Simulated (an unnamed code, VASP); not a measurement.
# NaH in two plane-wave programs

Aim: how closely do two programs agree when they are given the same cell, functional and k mesh? The cell comes out of the VASP series on this material, whose earlier steps may have relaxed, scaled or displaced it; both programs get it as it stands.

Program: the unnamed code. Level of theory: plane waves, with VASP 6.6.1 beside it; relaxation of cell and atoms at LDA and relaxation of cell and atoms at HSE06. Results are calculated unless marked as measured.

### Step 1. The structure

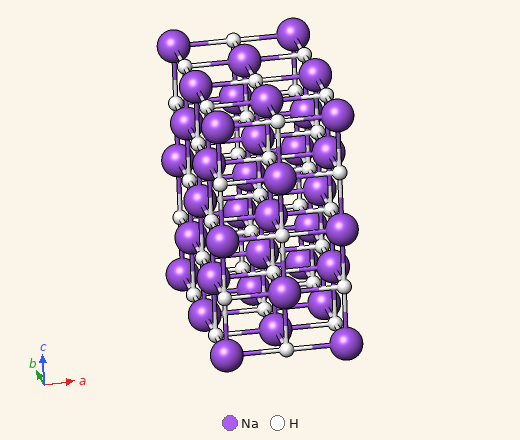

Start, viewed slightly off an axis; sodium purple, hydrogen white. 1×2×2 cells are drawn. This picture shows the conventional cell, with its axes. Some periodic images of atoms are drawn too.

Structure file:

```
Na H
1.0
     0.00000    2.34142    2.34142
     2.34142    0.00000    2.34142
     2.34142    2.34142    0.00000
Na H
1 1
Direct
  0.00000 0.00000 0.00000
  0.50000 0.50000 0.50000
```

### Step 2. VASP: relaxation of cell and atoms, LDA

The relaxed volume is the usual yardstick between codes: its relative difference is about their pressure difference at one cell divided by the bulk modulus.

Lines of VASP's logs that name or quote its potential files are left out.

INCAR

```
SYSTEM = NaH
PREC = Accurate
ENCUT = 450
EDIFF = 1E-06
NELM = 100
ISMEAR = 0
SIGMA = 0.03
LREAL = .FALSE.
ALGO = Normal
GGA = CA
NBANDS = 10
LORBIT = 11
LWAVE = .FALSE.
LCHARG = .FALSE.
KPAR = 4
IBRION = 2
NSW = 50
ISIF = 3
EDIFFG = -0.006
```

POSCAR

```
NaH
1.0
    0.0000000000      2.3414218454      2.3414218454
    2.3414218454      0.0000000000      2.3414218454
    2.3414218454      2.3414218454      0.0000000000
Na H
1 1
Direct
    0.0000000000      0.0000000000      0.0000000000
    0.5000000000      0.5000000000      0.5000000000
```

KPOINTS

```
Automatic mesh
0
Gamma
8 8 8
0 0 0
```

The projector-augmented-wave data sets are Na_pv and H (LDA family, release 64).

The run is started by

```bash
> mpirun -np 4 vasp_std
```

Numbers of over 12 decimals in the logs are rounded to 6 here.

Log:

```text
[banner, memory and clock lines left out]
running    4 mpi-ranks, on    1 nodes
 distrk:  each k-point on    1 cores,    4 groups
 distr:  one band on    1 cores,    1 groups

 POSCAR found type information on POSCAR NaH
 POSCAR found :  2 types and       2 ions
 LDA part: xc-table for (Slater(with rela. corr.)+CA(PZ))
 , standard interpolation
 POSCAR, INCAR and KPOINTS ok, starting setup
 FFT: planning ... GRIDC
 FFT: planning ... GRID_SOFT
 FFT: planning ... GRID
 WAVECAR not read
 entering main loop
       N       E                     dE             d eps       ncg     rms          rms(c)
DAV:   1     0.281080548309E+02    0.28108E+02   -0.43903E+03   588   0.752E+02
DAV:   2    -0.503177529075E+01   -0.33140E+02   -0.32721E+02   594   0.169E+02
DAV:   3    -0.582855503473E+01   -0.79678E+00   -0.79613E+00   722   0.280E+01
DAV:   4    -0.583275462707E+01   -0.41996E-02   -0.41993E-02   638   0.200E+00
DAV:   5    -0.583279285345E+01   -0.38226E-04   -0.38226E-04   666   0.192E-01    0.309E+00
DAV:   6    -0.550323595862E+01    0.32956E+00   -0.32059E-01   656   0.340E+00    0.144E+00
DAV:   7    -0.540624213644E+01    0.96994E-01   -0.30355E-01   640   0.233E+00    0.304E-01
DAV:   8    -0.540707703528E+01   -0.83490E-03   -0.68907E-03   664   0.108E+00    0.651E-02
DAV:   9    -0.540694217371E+01    0.13486E-03   -0.90969E-04   780   0.361E-01    0.218E-02
DAV:  10    -0.540692203905E+01    0.20135E-04   -0.62719E-05   650   0.509E-02    0.303E-03
DAV:  11    -0.540692250016E+01   -0.46110E-06   -0.17595E-06   632   0.865E-03
   1 F= -.54069225E+01 E0= -.54069225E+01  d E =-.540692E+01
 curvature:   0.00 expect dE= 0.000E+00 dE for cont linesearch  0.000E+00
 trial: gam= 0.00000 g(F)=  0.113E-61 g(S)=  0.549E-04 ort = 0.000E+00 (trialstep = 0.100E+01)
 search vector abs. value=  0.549E-04
 bond charge predicted
       N       E                     dE             d eps       ncg     rms          rms(c)
DAV:   1    -0.540711159237E+01   -0.18955E-03   -0.43070E-03   638   0.116E+00    0.787E-02
DAV:   2    -0.540700475005E+01    0.10684E-03   -0.10240E-04   638   0.183E-01    0.408E-02
DAV:   3    -0.540696608485E+01    0.38665E-04   -0.48557E-05   646   0.122E-01    0.374E-03
DAV:   4    -0.540696380682E+01    0.22780E-05   -0.18540E-06   400   0.244E-02    0.691E-04
DAV:   5    -0.540696370978E+01    0.97037E-07   -0.91540E-08   308   0.468E-03
   2 F= -.54069637E+01 E0= -.54069637E+01  d E =-.412096E-04
 trial-energy change:   -0.000041  1 .order   -0.000038   -0.000055   -0.000021
 step:   1.6125(harm=  1.6125)  dis= 0.00000  next Energy=    -5.406967 (dE=-0.443E-04)
 reached required accuracy - stopping structural energy minimisation
```

Hardware: 4 MPI ranks of Intel Xeon 6975P-C (Granite Rapids), shared host.

Parts of OUTCAR (step 2):

```text
ion  position               nearest neighbor table
   1  0.000  0.000  0.000-
   2  0.500  0.500  0.500-

  LATTYP: Found a face centered cubic cell.
 ALAT       =     4.6828436908

 Subroutine GETGRP returns: Found 48 space group operations
 (whereof 48 operations were pure point group operations)

The static configuration has the point symmetry O_h .

 Found     29 irreducible k-points:

   k-points           NKPTS =     29   k-points in BZ     NKDIM =     29   number of bands    NBANDS=     10

   dimension x,y,z NGX =    24 NGY =   24 NGZ =   24
   dimension x,y,z NGXF=    48 NGYF=   48 NGZF=   48

   ENCUT  =  450.0 eV  33.07 Ry    5.75 a.u.   5.73  5.73  5.73*2*pi/ulx,y,z

   NELECT =       8.0000    total number of electrons

 k-points in reciprocal lattice and weights: Automatic mesh
   0.00000000  0.00000000  0.00000000       0.002
   0.12500000  0.00000000  0.00000000       0.016
   0.25000000  0.00000000  0.00000000       0.016
   0.37500000  0.00000000  0.00000000       0.016
   0.50000000  0.00000000  0.00000000       0.008
   0.12500000  0.12500000  0.00000000       0.012
   0.25000000  0.12500000  0.00000000       0.047
   0.37500000  0.12500000  0.00000000       0.047
   0.50000000  0.12500000  0.00000000       0.047
[...]
-0.37500000  0.50000000  0.12500000       0.023
  -0.25000000  0.50000000  0.25000000       0.012

 average (electrostatic) potential at core
       1 -47.3477       2 -33.7632

 E-fermi :  -0.6480

 k-point     1 :       0.0000    0.0000    0.0000
  band No.  band energies     occupation
      1     -22.9105      2.00000
      2     -22.9105      2.00000
      3     -22.9105      2.00000
      4      -4.9648      2.00000
      5      10.3778      0.00000
      6      15.0034      0.00000
      7      15.0034      0.00000
      8      15.0034      0.00000
      9      16.2574      0.00000
    ...

 k-point     2 :       0.1250    0.0000    0.0000
  band No.  band energies     occupation
      1     -22.9310      2.00000
      2     -22.9129      2.00000
      3     -22.9129      2.00000
      4      -4.6686      2.00000
      5       9.2908      0.00000
      6      12.4217      0.00000
      7      14.2701      0.00000
      8      14.2701      0.00000
      9      17.1232      0.00000
    ...

 k-point     3 :       0.2500    0.0000    0.0000
  band No.  band energies     occupation
      1     -22.9793      2.00000
      2     -22.9186      2.00000
      3     -22.9186      2.00000
      4      -3.8241      2.00000
      5       6.5620      0.00000
      6      11.0671      0.00000
      7      13.4544      0.00000
      8      13.4544      0.00000
      9      17.0781      0.00000
    ...

  Total       -0.0104641     -0.0104641     -0.0104641      0.0000000      0.0000000      0.0000000
  in kB       -0.6543510     -0.6543510     -0.6543510      0.0000000      0.0000000      0.0000000
  external PRESSURE =      -0.6543510 kB  Pullay stress =       0.0000000 kB

  energy-cutoff  :      450.00
  volume of cell :       25.62
      direct lattice vectors                 reciprocal lattice vectors
     0.000000000  2.339865884  2.339865884    -0.213687461  0.213687461  0.213687461
     2.339865884 -0.000000000  2.339865884     0.213687461 -0.213687461  0.213687461
     2.339865884  2.339865884  0.000000000     0.213687461  0.213687461 -0.213687461

 POSITION                                       TOTAL-FORCE (eV/Angst)
 -----------------------------------------------------------------------------------
      0.00000      0.00000      0.00000         0.000000      0.000000      0.000000
      2.33987      2.33987      2.33987        -0.000000     -0.000000     -0.000000
 -----------------------------------------------------------------------------------
    total drift:                                0.000000     -0.000000     -0.000000

  FREE ENERGIE OF THE ION-ELECTRON SYSTEM (eV)
  ---------------------------------------------------
  free  energy   TOTEN  =        -5.4069637098 eV

  energy  without entropy=       -5.4069637098  energy(sigma->0) =       -5.40696371

 reached required accuracy - stopping structural energy minimisation

 total charge
# of ion       s       p       d       tot
------------------------------------------
    1        0.073   5.996   0.000   6.069
    2        0.503   0.001   0.000   0.504
--------------------------------------------------
tot          0.576   5.997   0.000   6.573

[... 3 further parts left out ...]
```

CONTCAR:

```
NaH
   1.00000000000000
     0.0000000000000000    2.3398658836586401    2.3398658836586401
     2.3398658836586401   -0.0000000000000000    2.3398658836586401
     2.3398658836586401    2.3398658836586401    0.0000000000000000
  Na              H
     1     1
Direct
     0.0000000000000000    0.0000000000000000    0.0000000000000000
     0.5000000000000000    0.5000000000000000    0.5000000000000000
```

### Step 3. The unnamed code: relaxation of cell and atoms, LDA

The unnamed code runs on its default PAW (the set named soft_2) files.

The same cell, functional (in two slightly different forms), mesh and smearing now go to the unnamed code, which takes its cutoff from its data sets.

input.yaml

```yaml
crystal:
  lattice:
    - [0.0, 2.3414218454, 2.3414218454]
    - [2.3414218454, 0.0, 2.3414218454]
    - [2.3414218454, 2.3414218454, 0.0]
  atoms:
    - { symbol: Na, position: [0.0, 0.0, 0.0] }
    - { symbol: H, position: [0.5, 0.5, 0.5] }
hamiltonian:
  xc: lda
  pseudopotentials: { kind: paw }
kpoints:
  mp_grid: { grid: [8, 8, 8] }
scf:
  occupations: { method: gaussian, width: 0.03 }
relax:
  f_tol: 0.01
  max_steps: 60
  cell: { stress_tol: 0.05 }
output:
  forces: true
  stress: true
```

The run is started by

```bash
> dft run input.yaml --threads 4 --pin off --max-ram 9216MiB --backend cpu --events-out ev --progress --plain --runs-dir out
```

Log:

```text
Engine: dft, x86_64-unknown-linux-gnu
Pseudopotentials: kind: paw
Pseudopotential: Na, paw, valence charge 9, recommended cutoff 420 eV (normal), Na.paw
Pseudopotential: H, paw, valence charge 1, recommended cutoff 420 eV (normal), H.paw
Functional definition: SPW92
  exchange = slater_x
  correlation = pw_c
Crystal: 2 atoms, lattice volume = 25.673 Å³
Basis set: ecut = 420 eV, 531 PW (Γ)
Bands: 9, of which v1, the nominal top of the filled ones, is band 5 counted from 1 (4 counted from 0)
Symmetry: 48 space group operations
Space group: Fm-3m (ITA 225), of the structure as read, at distance tolerance 3.0e-5 Å
k-points: 29 of 512
Non-local potential: Na, projectors of the file, l = 0: 3, l = 1: 2, l = 2: 1
Non-local potential: H, projectors of the file, l = 0: 2, l = 1: 1
PAW form: soft (Blöchl's): semilocal exchange-correlation on the pseudo side does not see the compensation charge
PAW frozen core: Na, regenerated for the run's functional, and the local potential with it (the file was generated under x = pbe(κ = 0.804, μ = 0.219515), c = pbe(β = 0.066725))
PAW one-centre angular grid: Na, 110 points (default); XC on 64 Gauss nodes
PAW one-centre angular grid: H, 110 points (default); XC on 64 Gauss nodes
Initial density: superposition of atomic densities (neutral atoms: chi_scale 0, normalization atom), corrected by the library's trained network
Initial wavefunctions: pseudopotential atomic-orbital guess
Functional: x = slater, c = lda
SCF iter   1: F=—  HF=-1482.701140 eV  |F-HF|=—  |Δ(HF+E_count)|=         —  Δρ=1.26e-2  dr2=3.08e-2  ethr=1.77e-3  ⟨swp⟩=5.7  Hψ=1755  notcnv=0
preconditioner: auto → none  [insulator: Δε(μ)=3.384 eV  Ē_g=11.382 eV  σ=0.030 eV  W_gap=1.00  n_scr=8 (ndim 8)  ℏωp=10.4 eV  f_vac=0.000  D(μ)=0.00/eV (n_scr^D=0)  ε∞_Penn≈1.8]
SCF iter   2: F=—  HF=-1482.687735 eV  |F-HF|=—  |Δ(HF+E_count)|=   1.34e-2  Δρ=3.16e-3  dr2=2.28e-3  ethr=3.08e-4  ⟨swp⟩=2.0  Hψ=559  notcnv=0
SCF iter   3: F=—  HF=-1482.686871 eV  |F-HF|=—  |Δ(HF+E_count)|=   8.64e-4  Δρ=1.57e-4  dr2=2.84e-6  ethr=2.28e-5  ⟨swp⟩=2.1  Hψ=329  notcnv=0
SCF iter   4: F=—  HF=-1482.686871 eV  |F-HF|=—  |Δ(HF+E_count)|=   2.34e-7  Δρ=6.48e-5  dr2=2.86e-7  ethr=2.84e-8  ⟨swp⟩=2.1  Hψ=387  notcnv=0
iter 5 did not close the SCF: its close was put off for the readings that it lacked (scf_convergence_deferred on its scf_iter line)
SCF iter   5: F=-1482.686871 eV  HF=-1482.686871 eV  |F-HF|=7.26e-10  |Δ(HF+E_count)|=   3.15e-7  Δρ=7.67e-6  dr2=8.01e-9  ethr=2.86e-9  ⟨swp⟩=2.0  Hψ=293  notcnv=0
SCF iter   6: F=-1482.686871 eV  HF=-1482.686871 eV  |F-HF|=1.05e-11  |Δ(HF+E_count)|=   1.79e-9  Δρ=1.04e-6  dr2=8.10e-11  ethr=8.01e-11  ⟨swp⟩=1.1  Hψ=783  notcnv=0
SCF 1 converged in 6 iterations: F = -1482.686871 eV  dr2 = 8.10e-11
  greatest PAW one-centre occupation: 0.999 electrons in one spin orbital (limit 2), on the Na atom at site 0 (counted from 0), in its partial waves of l = 0
relax step   1: F+E_penalty+E_count = -1482.68687086 eV  Δ(F+E_penalty+E_count) = +0.000e0 eV  max|allowed force component| = 7.221e-31 eV/Å  Δτ_max = 0.0000 Å  P = +0.121 GPa  Ω = 25.673 Å³  (6 SCF iters, dr2 threshold 1.00e-7 eV, accepted)
[...]
relax step   2: F+E_penalty+E_count = -1482.68686997 eV  Δ(F+E_penalty+E_count) = +8.896e-7 eV  max|allowed force component| = 8.217e-31 eV/Å  Δτ_max = 0.0000 Å  P = +0.005 GPa  Ω = 25.779 Å³  energy of the carried Pulay correction = -4.258e-5 eV  (3 SCF iters, dr2 threshold 3.64e-8 eV, accepted)
[...]
relax step   3: F+E_penalty+E_count = -1482.68692130 eV  Δ(F+E_penalty+E_count) = -5.133e-5 eV  max|allowed force component| = 2.496e-31 eV/Å  Δτ_max = 0.0000 Å  P = +0.006 GPa  Ω = 25.779 Å³  stress off target by 5.93e-3 GPa  SCF on the basis re-selected at this cell (its energy is not comparable with the rows above)  (4 SCF iters)
basis re-selected at this cell: Δ(F+E_penalty+E_count) = -5.133e-5 eV, ΔP = +0.001 GPa vs the last step (what re-selecting the basis moved, of the pressure what is left beyond the Pulay correction that the steps carried, after the strain that the cell walked since its last selection, with what the two solves' SCF thresholds leave and, on support functions, any second-order correction that the steps lacked; it is no m [...]
SCF converged after 4 iterations
Free energy (F): -1482.686921 eV
Harris-Foulkes:  -1482.686921 eV  (|F-HF|=6.82e-13)
Internal energy: -1482.686921 eV  (E = F + TS)
E sigma→0 (E₀):  -1482.686921 eV
Fermi energy:    2.973355 eV
--- Per-component energies (eV) ---
  E_band       = -222.415120
  E_kinetic    = 133.917466
  E_local      = -1298.384626  (includes V_loc(G=0)·N_el)
  E_nonlocal   = 118.068160
  E_hartree    = 462.966087
  E_xc         = -47.050277
  E_vxc        = -61.261874  (∫ρ·V_xc dr)
  E_paw        = -244.994047  (= ΣΔE_a)
  E_vpaw       = -40.685362  (= ΣTr[D̂ρ^β])
  E_aug_tail   = -0.001090  (compensation charges beyond the density's cutoff)
  E_ewald      = -607.349485
  E_core_change = 0.140890  (= ΣΔE_core)
  E_smearing   = -0.000000  (= −TS)
  E_closure    = 0.000000  (closes the sum)
  Σ components = -1482.686921   (vs F -1482.686921, Δ=0.00e0)
--- Forces (eV/Å), atoms counted from 1 ---
  atom   1  Na     0.00000000     0.00000000     0.00000000
  atom   2  H      0.00000000    -0.00000000     0.00000000
  max |Σ_I F_I| component: 5.05e-31 eV/Å
--- Stress (GPa, compression-positive) ---
        0.005932       0.000000       0.000000
        0.000000       0.005932       0.000000
        0.000000       0.000000       0.005932
  P = ⅓ Tr σ = 0.0059 GPa (0.059 kbar)
--- Relaxed structure (2 steps of the walk, 2 accepted, 1 SCFs on fresh bases) ---
  F+E_penalty+E_count = -1482.68692130 eV   max|allowed force component| = 2.496e-31 eV/Å   (the final SCF, on the basis selected at the relaxed cell)
  cell:  # Å, volume = 25.7794 Å³
    - [0, 2.344665, 2.344665]
    - [2.344665, 0, 2.344665]
    - [2.344665, 2.344665, 0]
  atoms:
    - { symbol: Na, position: [0, 0, 0] }
    - { symbol: H, position: [0.5, 0.5, 0.5] }
```

Wall time 1.6 s (4 threads of Intel Xeon Platinum 8488C (Sapphire Rapids), shared host); peak memory 0.33 GiB.

### Step 4. Differences

Known differences besides the PAW data sets themselves: the two LDA forms differ slightly; both relaxations stop at a tolerance, which leaves soft axes loose, and VASP keeps its plane-wave basis; the data sets hold 10 valence electrons in the unnamed code (default PAW (the set named soft_2) files) and 8 in VASP; the cutoff is 420 eV in the unnamed code and 450 eV in VASP; the unnamed code makes its cores anew for this functional, VASP keeps those of its LDA data sets; the unnamed code adds a Pulay correction to the stress that steers its cell, VASP none. Total energies have different zeros and are not compared.

Both answers:

| quantity | unnamed code | VASP | difference |
| --- | --- | --- | --- |
| volume (Å³) | 25.78 | 25.62 | +0.62 % |
| edge a after relaxation, in the typed setting (Å) | 3.316 | 3.309 | +0.21 % |

The walks stopped with 0.01 GPa left in the unnamed code and -0.07 GPa in VASP; each walk ends within a tolerance, so the volume difference is uncertain by about these residues over the bulk modulus, most in soft cells.

[end of part 1 of 2]

[Lines on the potential files, build, host, timing and source positions are cut from VASP's logs without a mark.]

[Logs are printed without paths, hosts, clocks, repeated set-up lines and the standing remarks that a program may print on its own settings, such as how far it seeks lower states.]

[Hosts, paths, dates, database ids (printed as entryN), source tags and the programs' standing remarks are cut or masked in the printed files.]
